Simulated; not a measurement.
## KNbO3 (P4mm): the gap up the ladder of methods

What gap does each level of theory give for KNbO3 (P4mm), and in what time?

Method: density functionals, hybrids and G0W0, plane waves, PAW.

### 1. Set-up

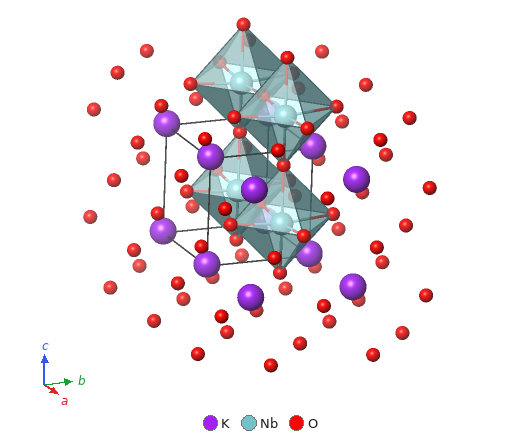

The cell as given, slightly off an axis (potassium purple, niobium teal, oxygen red). 2×1×2 cells are drawn. Some periodic images of atoms are drawn too.

Coordinates:

```cif
data_structure
_symmetry_space_group_name_H-M 'P 1'
_symmetry_Int_Tables_number 1
_cell_length_a 3.9960
_cell_length_b 3.9960
_cell_length_c 4.0630
_cell_angle_alpha 90.000
_cell_angle_beta 90.000
_cell_angle_gamma 90.000
_cell_volume 64.88
loop_
_atom_site_label
_atom_site_type_symbol
_atom_site_fract_x
_atom_site_fract_y
_atom_site_fract_z
_atom_site_occupancy
K1 K 0.00000 0.00000 0.01800 1
Nb2 Nb 0.50000 0.50000 0.50000 1
O3 O 0.50000 0.50000 0.04400 1
O4 O 0.50000 0.00000 0.54000 1
O5 O 0.00000 0.50000 0.54000 1
```

The cell and positions come from the Crystallography Open Database and are kept as given unless a step says otherwise. The default PAW set here is soft_2. Its files were made with PBE.

### 2. LDA on the 6×6×6 mesh

Levels along a band path and on the mesh show where this functional puts the band edges.

This step: DFT, LDA, plane waves, PAW.

Contents of input.yaml:

```yaml
crystal:
  lattice:
    - [3.996, 0.0, 0.0]
    - [0.0, 3.996, 0.0]
    - [0.0, 0.0, 4.063]
  atoms:
    - { symbol: K, position: [0.0, 0.0, 0.018] }
    - { symbol: Nb, position: [0.5, 0.5, 0.5] }
    - { symbol: O, position: [0.5, 0.5, 0.044] }
    - { symbol: O, position: [0.5, 0.0, 0.54] }
    - { symbol: O, position: [0.0, 0.5, 0.54] }
kpoints:
  mp_grid: { grid: [6, 6, 6] }
  band_path:
    path:
      - [[0.0, 0.0, 0.0], [0.0, 0.5, 0.0], [0.5, 0.5, 0.0], [0.0, 0.0, 0.0], [0.0, 0.0, 0.5], [0.0, 0.5, 0.5], [0.5, 0.5, 0.5], [0.0, 0.0, 0.5]]
      - [[0.0, 0.5, 0.0], [0.0, 0.5, 0.5]]
      - [[0.5, 0.5, 0.0], [0.5, 0.5, 0.5]]
    npoints: 10
hamiltonian:
  xc: lda
scf:
  occupations: { method: fermi_dirac, width: 0.02 }
  n_extra_bands: 5
output:
  eigenvalues: true
  write_density: true
  write_potential: true
  elf: true
  volumetric_format: npy
```

Launch:

```sh
dft run input.yaml --threads 2 --pin off --max-ram 92160MiB --backend cuda --events-out ev --progress --plain --runs-dir out --devices 1 --max-vram 13GiB  # rebuilt from the run's record
```

Numbers of over 12 decimals in the logs are rounded to 6 here.

Output:

```text
scf.n_extra_bands = 5 over 20 filled bands (N_el = 40.0): the run solves 25 bands
GPUs: using 1 of 1 available (devices: 1).
Engine: dft, x86_64-unknown-linux-gnu
Pseudopotentials: kind: paw
Pseudopotential: K, paw, valence charge 9, recommended cutoff 420 eV (normal), K.paw
Pseudopotential: Nb, paw, valence charge 13, recommended cutoff 420 eV (normal), Nb.paw
Pseudopotential: O, paw, valence charge 6, recommended cutoff 420 eV (normal), O.paw
Functional definition: SPW92
  exchange = slater_x
  correlation = pw_c
device memory: the entry about to start is reckoned to put 1.7 GiB on a device that reports 37.3 GiB free (of which the cap on the GPU budget leaves the run 13.0 GiB)
GPU FFT provider: cuFFT
GPU libraries: cuBLAS 13.8.2, cuFFT 12.4.0, cuSOLVER 12.3.4
Crystal: 5 atoms, lattice volume = 64.878 Å³
Basis set: ecut = 420 eV, 1277 PW (Γ)
Bands: 25, of which v1, the nominal top of the filled ones, is band 20 counted from 1 (19 counted from 0)
Symmetry: 8 space group operations
Space group: P4mm (ITA 99), of the structure as read, at distance tolerance 4.0e-5 Å
k-points: 40 of 216 (time reversal used)
Non-local potential: K, projectors of the file, l = 0: 3, l = 1: 2, l = 2: 2
Non-local potential: Nb, projectors of the file, l = 0: 3, l = 1: 2, l = 2: 2, l = 3: 1
Non-local potential: O, projectors of the file, l = 0: 2, l = 1: 2, l = 2: 1
PAW form: soft (Blöchl's): semilocal exchange-correlation on the pseudo side does not see the compensation charge
PAW frozen core: K, regenerated for the run's functional, and the local potential with it (the file was generated under x = pbe(κ = 0.804, μ = 0.219515), c = pbe(β = 0.066725))
PAW frozen core: Nb, regenerated for the run's functional, and the local potential with it (the file was generated under x = pbe(κ = 0.804, μ = 0.219515), c = pbe(β = 0.066725))
PAW frozen core: O, regenerated for the run's functional, and the local potential with it (the file was generated under x = pbe(κ = 0.804, μ = 0.219515), c = pbe(β = 0.066725))
PAW one-centre angular grid: K, 110 points (default); XC on 64 Gauss nodes
PAW one-centre angular grid: Nb, 590 points (default); XC on 64 Gauss nodes
PAW one-centre angular grid: O, 110 points (default); XC on 64 Gauss nodes
Initial density: superposition of atomic densities (neutral atoms: chi_scale 0, normalization atom), corrected by the library's trained network
Initial wavefunctions: pseudopotential atomic-orbital guess
GPU buffer pool allocated for 21870 grid points (all kernels)
GPU transforms: local potential and band sums: pruned to the plane-wave sphere, on 27×27×27
Functional: x = slater, c = lda
SCF iter   1: F=—  HF=-7610.282745 eV  |F-HF|=—  |Δ(HF+E_count)|=         —  Δρ=1.88e-2  dr2=2.09e-1  ethr=1.77e-3  ⟨swp⟩=6.7  Hψ=5066  notcnv=0
preconditioner: auto → Resta (q_TF=auto, 2.517 Å⁻¹)  ε∞=5.3  [insulator: Δε(μ)=1.238 eV  Ē_g=12.172 eV  σ=0.020 eV  W_gap=1.00  n_scr=18 (ndim 8)  ℏωp=25.3 eV  f_vac=0.016  D(μ)=0.00/eV (n_scr^D=0)  ε∞_Penn≈5.3]
SCF iter   2: F=—  HF=-7610.243927 eV  |F-HF|=—  |Δ(HF+E_count)|=   3.88e-2  Δρ=7.79e-3  dr2=3.06e-2  ethr=5.22e-4  ⟨swp⟩=2.0  Hψ=1853  notcnv=0  defer=39
SCF iter   3: F=—  HF=-7610.237728 eV  |F-HF|=—  |Δ(HF+E_count)|=   6.20e-3  Δρ=2.93e-3  dr2=3.88e-3  ethr=7.65e-5  ⟨swp⟩=2.0  Hψ=1554  notcnv=0  defer=40
SCF iter   4: F=—  HF=-7610.236594 eV  |F-HF|=—  |Δ(HF+E_count)|=   1.13e-3  Δρ=5.03e-4  dr2=1.52e-4  ethr=9.70e-6  ⟨swp⟩=2.7  Hψ=1783  notcnv=0  defer=40
SCF iter   5: F=—  HF=-7610.236525 eV  |F-HF|=—  |Δ(HF+E_count)|=   6.95e-5  Δρ=3.99e-4  dr2=8.69e-5  ethr=3.79e-7  ⟨swp⟩=2.0  Hψ=1549  notcnv=0  defer=40
SCF iter   6: F=—  HF=-7610.236663 eV  |F-HF|=—  |Δ(HF+E_count)|=   1.39e-4  Δρ=6.33e-5  dr2=2.82e-6  ethr=2.17e-7  ⟨swp⟩=2.0  Hψ=1421  notcnv=0  defer=40
SCF iter   7: F=—  HF=-7610.236664 eV  |F-HF|=—  |Δ(HF+E_count)|=   4.71e-8  Δρ=1.84e-5  dr2=2.43e-7  ethr=7.05e-9  ⟨swp⟩=2.5  Hψ=1469  notcnv=0  defer=40
SCF iter   8: F=-7610.236664 eV  HF=-7610.236664 eV  |F-HF|=7.86e-10  |Δ(HF+E_count)|=   2.05e-9  Δρ=3.76e-6  dr2=7.81e-9  ethr=2.50e-10  ⟨swp⟩=6.4  Hψ=2756  notcnv=0
SCF 1 converged in 8 iterations: F = -7610.236664 eV  dr2 = 7.81e-9
[...]
device memory: the entry about to start is reckoned to put 1.5 GiB on a device that reports 37.3 GiB free (of which the cap on the GPU budget leaves the run 13.0 GiB)
NSCF: frozen V_eff on 93 k-points, pencils in batches of 32, up to order 112
SCF converged after 8 iterations
Free energy (F): -7610.236664 eV
Harris-Foulkes:  -7610.236664 eV  (|F-HF|=7.86e-10)
Internal energy: -7610.236664 eV  (E = F + TS)
E sigma→0 (E₀):  -7610.236664 eV
Fermi energy:    8.704693 eV
--- Per-component energies (eV) ---
  E_band       = -238.331870
  E_kinetic    = 1169.775645
  E_local      = -2407.873134  (includes V_loc(G=0)·N_el)
  E_nonlocal   = 283.505749
  E_hartree    = 810.931177
  E_xc         = -525.410784
  E_vxc        = -656.459350  (∫ρ·V_xc dr)
  E_paw        = -4147.008073  (= ΣΔE_a)
  E_vpaw       = -249.150572  (= ΣTr[D̂ρ^β])
  E_aug_tail   = 0.007421  (compensation charges beyond the density's cutoff)
  E_ewald      = -2795.138623
  E_core_change = 0.973959  (= ΣΔE_core)
  E_smearing   = -0.000000  (= −TS)
  E_closure    = 0.000000  (closes the sum)
  Σ components = -7610.236664   (vs F -7610.236664, Δ=0.00e0)
--- Band table (eV; the first three rows and the last of 40) ---
  k-point 0: bands = [... 16 lower, 6.7528, 6.8824, 7.0821, 7.0821, 9.4513, 10.1150, 10.1150, 13.4759, ... 1 higher]
  k-point 1: bands = [... 16 lower, 6.4744, 6.6377, 7.1020, 7.1020, 9.4786, 10.6431, 10.6431, 13.4831, ... 1 higher]
  k-point 2: bands = [... 16 lower, 6.0175, 6.4202, 7.1010, 7.1010, 9.5346, 11.6530, 11.6530, 13.4946, ... 1 higher]
  k-point 39: bands = [... 16 lower, 4.0003, 7.7347, 7.7347, 7.9448, 13.1721, 13.1721, 13.1842, 16.3183, ... 1 higher]
```

Wall time 3.5 s (1 × NVIDIA H100 80GB HBM3 (shared by 6 runs) with 2 threads of AMD EPYC 7R13 (Zen 3), shared host); peak memory 0.93 GiB; 4.9 s of CPU time.

Reading the cycles: dr2 is the Hartree energy of the density residual (eV), the measure of convergence; HF is the Harris–Foulkes estimate of the energy, which meets the free energy F at convergence.

Numbers from this step:

```
filled bands         : 20
gap                  : 1.506 eV
valence top at       : A
conduction bottom at : Γ
least direct gap     : 2.368 eV
```

Over mesh and path the gap is 1.506 eV, from k = (0.500, 0.500, 0.500) to k = Γ. The least direct gap found is 2.368 eV, at k = (0.000, 0.000, 0.050).

### 3. LDA+SOC on the 6×6×6 mesh

This run has two-component orbitals with spin-orbit coupling.

This step: DFT, LDA with spin-orbit coupling, plane waves, PAW.

input.yaml, the sections that differ from step 2:

```yaml
kpoints:
  mp_grid: { grid: [6, 6, 6] }
  band_path:
    path:
      - [0.0, 0.0, 0.0]
      - [0.0, 0.5, 0.0]
      - [0.5, 0.5, 0.0]
      - [0.0, 0.0, 0.5]
      - [0.0, 0.5, 0.5]
      - [0.5, 0.5, 0.5]
      - [0.0, 0.0, 0.05]
    npoints: 1
scf:
  occupations: { method: fixed }
  n_extra_bands: 10
magnetization:
  noncollinear: true
  spin_orbit: true
output:
  eigenvalues: true
# crystal, hamiltonian: as in step 2
```

Output:

```text
[...]
GPUs: using 1 of 1 available (devices: 1).
[...]
non-collinear run that drives no moment, with spin-orbit: no starting moment large enough to seed its density (crystal.atoms[].spin), no starting occupations that ask for one, no magnetisation constraint and no magnetic field, so the semilocal B_xc is pinned to zero
[...]
GPU FFT provider: cuFFT
GPU libraries: cuBLAS 13.8.2, cuFFT 12.4.0, cuSOLVER 12.3.4
Crystal: 5 atoms, lattice volume = 64.878 Å³
Basis set: ecut = 420 eV, 1277 PW (Γ)
Bands: 50, of which v1, the nominal top of the filled ones, is band 40 counted from 1 (39 counted from 0)
Symmetry: 8 space group operations + 8 with time reversal
[...]
k-points: 40 of 216 (time reversal used)
Projection manifold: j_resolved (fully-relativistic pseudo-atomic orbitals)
[...]
GPU buffer pool allocated for 21870 grid points (all kernels)
[...]
Absolute magnetization: 0.0000 μB (∫|m|)
  site 0: m = (+0.0000, +0.0000, +0.0000) μB, |m| = 0.0000 μB  (R = 1.15 Å)
  site 1: m = (+0.0000, +0.0000, +0.0000) μB, |m| = 0.0000 μB  (R = 0.76 Å)
  site 2: m = (+0.0000, +0.0000, +0.0000) μB, |m| = 0.0000 μB  (R = 0.76 Å)
  site 3: m = (+0.0000, +0.0000, +0.0000) μB, |m| = 0.0000 μB  (R = 0.83 Å)
  site 4: m = (+0.0000, +0.0000, +0.0000) μB, |m| = 0.0000 μB  (R = 0.83 Å)
Free energy (F): -7611.228309 eV
[...]
Internal energy: -7611.228309 eV  (E = F + TS)
E sigma→0 (E₀):  -7611.228309 eV
Fermi energy:    7.945386 eV
[...]
--- Band table (eV; the first three rows and the last of 40) ---
  k-point 0: bands = [... 36 lower, 7.0640, 7.0640, 7.1041, 7.1041, 9.4493, 9.4493, 10.0788, 10.0788, ... 6 higher]
  k-point 1: bands = [... 36 lower, 7.0767, 7.0767, 7.1291, 7.1291, 9.4780, 9.4780, 10.6074, 10.6074, ... 6 higher]
  k-point 2: bands = [... 36 lower, 7.0689, 7.0689, 7.1346, 7.1346, 9.5348, 9.5348, 11.6156, 11.6156, ... 6 higher]
  k-point 39: bands = [... 36 lower, 7.7410, 7.7410, 7.9454, 7.9454, 13.1315, 13.1315, 13.1399, 13.1399, ... 6 higher]
[key lines of the parts left out:]
SCF converged after 10 iterations
Magnetization: |M| = 0.0000 μB,  M = (+0.0000, +0.0000, +0.0000) μB
```

It took 7.4 s on 1 × NVIDIA H100 80GB HBM3 (shared by 6 runs) with 2 threads; peak memory 0.94 GiB.

This step gave:

```yaml
gap: 1.504 eV
valence_top_at: A
conduction_bottom_at: Γ
least_direct_gap: 2.344 eV
```

Over mesh and listed points the gap is 1.504 eV, from k = (0.500, 0.500, 0.500) to k = Γ. The least direct gap found is 2.344 eV, at k = (0.000, 0.000, 0.050). LDA+SOC against LDA: 1.504 − 1.506 = −0.002 eV, with the same mesh, set of files (read in its fully relativistic form for the spin-orbit run) and cutoff, and both edges at the same k points. The spin-orbit run sees mesh and listed points alone, so its gap is an upper bound: the coupling can move an edge off these points, the more so as this crystal has no centre of inversion, and the change over the zone, its sign included where it is small, is not known.

### 4. r2SCAN on the 6×6×6 mesh

r2SCAN is a meta-GGA: it depends on the kinetic-energy density as well as on the density and its gradient.

This step: DFT, r2SCAN, plane waves, PAW.

Changes to input.yaml since step 3:

```diff
@@ -24,10 +24,11 @@
 hamiltonian:
-  xc: lda
+  xc: r2scan
 scf:
   occupations: { method: fixed }
-  n_extra_bands: 10
-magnetization:
-  noncollinear: true
-  spin_orbit: true
+  n_extra_bands: 5
 output:
   eigenvalues: true
+  write_density: true
+  write_potential: true
+  elf: true
+  volumetric_format: npy
```

Output:

```text
[...]
GPUs: using 1 of 1 available (devices: 1).
[...]
GPU FFT provider: cuFFT
GPU libraries: cuBLAS 13.8.2, cuFFT 12.4.0, cuSOLVER 12.3.4
Crystal: 5 atoms, lattice volume = 64.878 Å³
Basis set: ecut = 500 eV, 1671 PW (Γ), exchange–correlation on 120×120×120 points (64 copies of the dense FFT grid, shifted against one another)
[...]
--- Band table (eV; the first three rows and the last of 40) ---
  k-point 0: bands = [... 16 lower, 6.7467, 6.8473, 7.0878, 7.0878, 9.9327, 10.5719, 10.5719, 13.7803, ... 1 higher]
  k-point 1: bands = [... 16 lower, 6.4693, 6.6408, 7.1046, 7.1046, 9.9576, 11.0843, 11.0843, 13.7860, ... 1 higher]
  k-point 2: bands = [... 16 lower, 6.0514, 6.4405, 7.1029, 7.1029, 10.0084, 12.0747, 12.0747, 13.7957, ... 1 higher]
  k-point 39: bands = [... 16 lower, 4.0090, 7.7395, 7.7395, 7.9661, 13.5882, 13.5882, 13.6210, 17.2296, ... 1 higher]
[key lines of the parts left out:]
SCF converged after 8 iterations
Free energy (F): -7817.930600 eV
Fermi energy:    7.966080 eV
```

Wall time 2.4 s (1 × NVIDIA H100 80GB HBM3 (shared by 6 runs) with 2 threads); peak memory 0.99 GiB.

Numbers from this step:

```
gap                  : 1.967 eV
valence top at       : A
conduction bottom at : Γ
least direct gap     : 2.844 eV
```

Over mesh and listed points the gap is 1.967 eV, from k = (0.500, 0.500, 0.500) to k = Γ. The least direct gap found is 2.844 eV, at k = (0.000, 0.000, 0.050). r2SCAN against LDA: 1.967 − 1.506 = +0.461 eV. The runs also differ in plane-wave cutoff (420 eV and 500 eV), so how much of this comes from the functional alone is not known.

### 5. HSE06 on the 4×4×4 mesh

HSE06 mixes in a quarter of exact exchange at short range.

This step: DFT, HSE06, plane waves, PAW.

Changes to input.yaml since step 4:

```diff
@@ -12,3 +12,3 @@
 kpoints:
-  mp_grid: { grid: [6, 6, 6] }
+  mp_grid: { grid: [4, 4, 4] }
   band_path:
@@ -24,3 +24,3 @@
 hamiltonian:
-  xc: r2scan
+  xc: hse06
 scf:
@@ -30,5 +30 @@
   eigenvalues: true
-  write_density: true
-  write_potential: true
-  elf: true
-  volumetric_format: npy
```

Output:

```text
[...]
GPUs: using 1 of 1 available (devices: 1).
[...]
davidson cushion auto → on  (no smearing: the cushion is to keep the highest requested band from converging to the state above it; pin scf.eigensolver.cushion to override)
[...]
GPU FFT provider: cuFFT
GPU libraries: cuBLAS 13.8.2, cuFFT 12.4.0, cuSOLVER 12.3.4
Crystal: 5 atoms, lattice volume = 64.878 Å³
Basis set: ecut = 420 eV, 1277 PW (Γ)
[...]
Fermi energy:    7.269411 eV
[...]
--- Band table (eV; the first three rows and the last of 18) ---
  k-point 0: bands = [... 16 lower, 5.9916, 6.0970, 6.3686, 6.3686, 10.1293, 10.7912, 10.7912, 14.1265, ... 1 higher]
  k-point 1: bands = [... 16 lower, 5.4292, 5.7762, 6.3815, 6.3815, 10.1840, 11.8888, 11.8888, 14.1382, ... 1 higher]
  k-point 2: bands = [... 16 lower, 5.0492, 5.5742, 6.3677, 6.3677, 10.2402, 12.9955, 12.9955, 14.1480, ... 1 higher]
  k-point 17: bands = [... 16 lower, 3.0533, 7.0339, 7.0339, 7.2694, 14.1267, 14.1267, 14.1807, 17.5714, ... 1 higher]
[key lines of the parts left out:]
Free energy (F): -7799.864987 eV
```

The job ended after 12 s (1 × NVIDIA H100 80GB HBM3 (shared by 6 runs) with 2 threads; peak memory 1.2 GiB).

This step gave:

| Property | Result |
| --- | --- |
| gap | 2.860 eV |
| valence top at | A |
| conduction bottom at | Γ |
| least direct gap | 3.761 eV |
| exact-exchange fraction | 0.25 |

Over mesh and listed points the gap is 2.860 eV, from k = (0.500, 0.500, 0.500) to k = Γ. The least direct gap found is 3.761 eV, at k = Γ. HSE06 against LDA: 2.860 − 1.506 = +1.354 eV. The runs also differ in mesh (6×6×6 and 4×4×4), so how much of this comes from the functional alone is not known.

### 6. PBE0 on the 4×4×4 mesh

PBE0 mixes in a quarter of exact exchange at all distances.

This step: DFT, PBE0, plane waves, PAW.

Changes to input.yaml since step 5:

```diff
@@ -24,3 +24,3 @@
 hamiltonian:
-  xc: hse06
+  xc: pbe0
 scf:
```

Output:

```text
[...]
GPUs: using 1 of 1 available (devices: 1).
[...]
GPU FFT provider: cuFFT
GPU libraries: cuBLAS 13.8.2, cuFFT 12.4.0, cuSOLVER 12.3.4
Crystal: 5 atoms, lattice volume = 64.878 Å³
Basis set: ecut = 420 eV, 1277 PW (Γ)
Bands: 25, of which v1, the nominal top of the filled ones, is band 20 counted from 1 (19 counted from 0)
Symmetry: 8 space group operations
[...]
k-points: 18 of 64 (time reversal used)
[...]
Fermi energy:    6.873047 eV
[...]
--- Band table (eV; the first three rows and the last of 18) ---
  k-point 0: bands = [... 16 lower, 5.6056, 5.7102, 5.9881, 5.9881, 10.4766, 11.1458, 11.1458, 14.4931, ... 1 higher]
  k-point 1: bands = [... 16 lower, 5.0264, 5.3794, 5.9997, 5.9997, 10.5322, 12.2607, 12.2607, 14.5050, ... 1 higher]
  k-point 2: bands = [... 16 lower, 4.6356, 5.1681, 5.9844, 5.9844, 10.5893, 13.3825, 13.3825, 14.5150, ... 1 higher]
  k-point 17: bands = [... 16 lower, 2.6337, 6.6372, 6.6372, 6.8730, 14.5201, 14.5201, 14.5763, 17.9423, ... 1 higher]
[key lines of the parts left out:]
Free energy (F): -7800.035342 eV
```

Elapsed: 12 s, on 1 × NVIDIA H100 80GB HBM3 (shared by 6 runs) with 2 threads; peak memory 1.2 GiB.

This step gave:

- gap: 3.604 eV
- valence top at: A
- conduction bottom at: Γ
- least direct gap: 4.488 eV
- exact-exchange fraction: 0.25

Over mesh and listed points the gap is 3.604 eV, from k = (0.500, 0.500, 0.500) to k = Γ. The least direct gap found is 4.488 eV, at k = Γ. PBE0 against HSE06: 3.604 − 2.860 = +0.744 eV, with the same mesh, files and cutoff, and both edges at the same k points.

(Part 1 of 2 ends here.)

[Paths, hosts, dates, memory and timing lines, banners, echoed tables and standing remarks are left out of the program output.]

[Logs are printed without paths, hosts, clocks, repeated set-up lines and the standing remarks that a program may print on its own settings, such as how far it seeks lower states.]

[Runs of the session that timed out or met a known fault of the program may be left out.]

[Cells called generated may have been cut or substituted from an entry of the Crystallography Open Database or the Materials Project.]

[Hosts, paths, dates, database ids (printed as entryN), source tags and the programs' standing remarks are cut or masked in the printed files.]

[Where an RPA ε∞ is given, it is that of the G0W0 mesh and is not shown converged in it. Names of k-points follow the symmetry that the program found, which can be lower than the space group named. Band edges on a path are those of the sampled points; other points can move an edge, and change direct to indirect where valleys lie close.]

[Hybrid gaps are those of their k-mesh and are not shown converged in it.]
